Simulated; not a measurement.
## Single-point calculation of Li2MnCoO4 (part 1 of 3)

System: Li2MnCoO4 (8 atoms in the cell).
Method: DFT PBE+U, scalar-relativistic, plane waves, PAW, Ueff = 3.9 eV on Mn d; Ueff = 3.32 eV on Co d, spin-polarised.

The structure derives from a Materials Project entry. Figures and captions count atoms from 1; the log counts them from 0 in places.

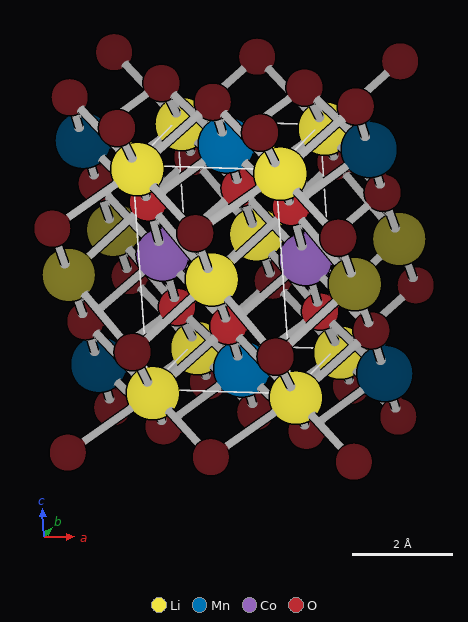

**Figure 1.** The structure as given in the input (ball-and-stick view of the cell of the calculation, set on other vectors, seen slightly off an axis; neighbours outside the cell are drawn fainter). Near neighbours in the crystal (not all of them lie inside the picture): Li has 6 O at 1.97 to 2.30 Å; Mn has 6 O at 1.93 to 1.98 Å; Co has 6 O at 2.05 to 2.17 Å; O has 1 Co at 2.17 Å, 3 Li at 2.05 to 2.19 Å and 2 Mn at 1.98 Å; O has 2 Co at 2.05 Å, 3 Li at 1.97 to 2.30 Å and 1 Mn at 1.93 Å.

### Input
```yaml
crystal:
  lattice:
    - [5.1091701816, 0.0, 0.0]
    - [0.0, 2.9173095798, 0.0]
    - [-1.7894222103, 0.0, 4.8954907217]
  atoms:
    - { symbol: Li, position: [0.0, 0.5, 0.5] }
    - { symbol: Li, position: [0.0194679573, -0.0386507609, 0.0127939869] }
    - { symbol: Mn, position: [0.5, 0.5, 0.0], spin: 2.84 }
    - { symbol: Co, position: [0.5, 0.0, 0.5], spin: -2.54 }
    - { symbol: O, position: [0.269656, 0.0, 0.779926], spin: -0.12 }
    - { symbol: O, position: [0.730344, 0.0, 0.220074], spin: -0.12 }
    - { symbol: O, position: [0.279805, 0.5, 0.23689], spin: -0.14 }
    - { symbol: O, position: [0.720195, 0.5, 0.76311], spin: -0.14 }
magnetization:
  spin_polarized: true
basis:
  ecutwfc: 500
  fft_grid_basis: typed
kpoints:
  mp_grid: { grid: [6, 8, 6] }
hamiltonian:
  xc: pbe
  hubbard:
    sites:
      - { species: Mn, l: d, u_eff: 3.9 }
      - { species: Co, l: d, u_eff: 3.32 }
  pseudopotentials: { kind: paw }
scf:
  occupations: { method: gaussian, width: 0.05 }
output:
  forces: true
  stress: true
  eigenvalues: true
  bader: true
  write_density: true
  volumetric_format: npy
  populations: true
```

Machine: 2 threads of Arm Neoverse N1, 98 GiB of memory available, shared host.

Command:
```bash
dft run input.yaml --threads 2 --pin off --max-ram 4096MiB --backend cpu --events-out ev --progress --plain --runs-dir out
```

### Log
```
Li: projections on atomic orbitals take those of the free atom 1s2 2s1, of charge +0.00 (hamiltonian.pseudopotentials.projection_atoms); the dataset's partial waves leave at most 8.9e-11 of an orbital's norm unspanned inside its sphere
Mn: projections on atomic orbitals take those of the free atom [Ne] 3s2 3p6 3d5 4s2, of charge +0.00 (hamiltonian.pseudopotentials.projection_atoms); the dataset's partial waves leave at most 9.0e-7 of an orbital's norm unspanned inside its sphere
Co: projections on atomic orbitals take those of the free atom [Ne] 3s2 3p6 3d7 4s2, of charge +0.00 (hamiltonian.pseudopotentials.projection_atoms); the dataset's partial waves leave at most 1.4e-6 of an orbital's norm unspanned inside its sphere
O: projections on atomic orbitals take those of the free atom [He] 2s2 2p4, of charge +0.00 (hamiltonian.pseudopotentials.projection_atoms); the dataset's partial waves leave at most 1.9e-8 of an orbital's norm unspanned inside its sphere
Engine: dft, aarch64-unknown-linux-gnu
Pseudopotentials: kind: paw
Pseudopotential: Li, paw, valence charge 3, recommended cutoff 420 eV (normal), Li.paw
Pseudopotential: Mn, paw, valence charge 15, recommended cutoff 420 eV (normal), Mn.paw
Pseudopotential: Co, paw, valence charge 17, recommended cutoff 420 eV (normal), Co.paw
Pseudopotential: O, paw, valence charge 6, recommended cutoff 420 eV (normal), O.paw
Functional definition: PBE
  parameter kappa = 0.804
  parameter beta = 0.06672455060314922
  exchange = pbe_x(kappa = kappa, mu = beta*pi^2/3)
  correlation = pbe_c(beta = beta)
Crystal: 8 atoms, lattice volume = 72.967 Å³
Basis set: ecut = 500 eV, 1865 PW (Γ), exchange–correlation on 80×48×80 points (8 copies of the dense FFT grid, shifted against one another)
Bands: 42, of which v1, the nominal top of the filled ones, is band 31 counted from 1 (30 counted from 0)
Symmetry: 1 space group operations
Space group: P1 (ITA 1), of the structure as read, at distance tolerance 4.2e-5 Å
Magnetic group: BNS 1.1 (UNI 1), of the structure as read, at distance tolerance 4.2e-5 Å
k-points: 148 of 288 (time reversal used)
Non-local potential: Li, projectors of the file, l = 0: 3, l = 1: 2, l = 2: 1
Non-local potential: Mn, projectors of the file, l = 0: 3, l = 1: 2, l = 2: 3, l = 3: 1
Non-local potential: Co, projectors of the file, l = 0: 3, l = 1: 2, l = 2: 3, l = 3: 1
Non-local potential: O, projectors of the file, l = 0: 2, l = 1: 2, l = 2: 1
PAW form: soft (Blöchl's): semilocal exchange-correlation on the pseudo side does not see the compensation charge
PAW one-centre angular grid: Li, 110 points (default); XC on 64 Gauss nodes
PAW one-centre angular grid: Mn, 590 points (default); XC on 64 Gauss nodes
PAW one-centre angular grid: Co, 590 points (default); XC on 64 Gauss nodes
PAW one-centre angular grid: O, 110 points (default); XC on 64 Gauss nodes
Initial density: superposition of atomic densities (chi_scale 0.1, normalization cell, long waves kept (reshape's long-wave potential 0.11 eV rms))
Starting moments: Σ|m| = 5.9 μB on 6 of 8 sites
Initial wavefunctions: pseudopotential atomic-orbital guess
Functional: x = pbe(κ = 0.804, μ = 0.2195149727645171), c = pbe(β = 0.06672455060314922)
```

Time and hardware: the run behind this (8 atoms in its input) needed 11 min of wall time on 2 threads of Arm Neoverse N1. The machine was shared, so the time is rough. The program was a development build.
